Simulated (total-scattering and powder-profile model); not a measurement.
# KMgF₃: G(r) from the crystal structure

KMgF₃ in the cubic space group Pm3̄m, a = 3.986 Å. G(r) = 4πr(ρ(r) − ρ₀) was simulated for neutrons from the atoms' positions and thermal motion, cut at Q = 25 Å⁻¹ as a measurement would be.

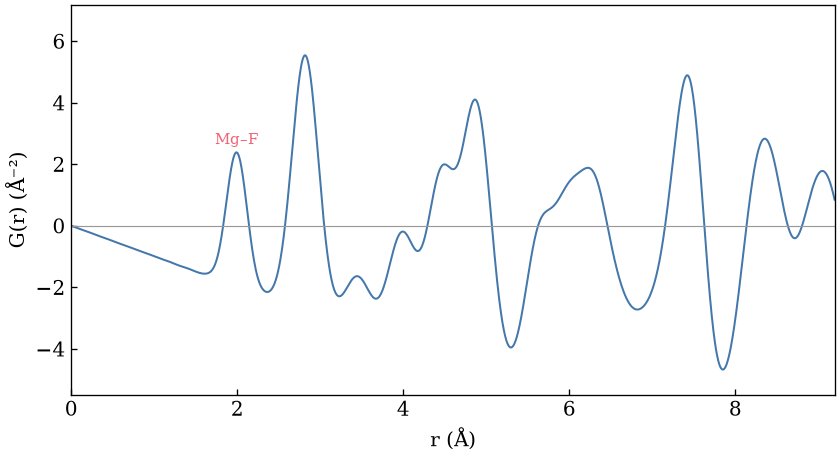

Mg–F pairs make the first peak, at 1.99 Å. In the structure Mg has six F neighbours at 1.99 Å. Next come F–F pairs at 2.82 Å and K–F pairs at 2.82 Å. Below the first distance there are no pairs, so G(r) falls along −4πρ₀r, here with ρ₀ = 0.079 atoms/Å³.
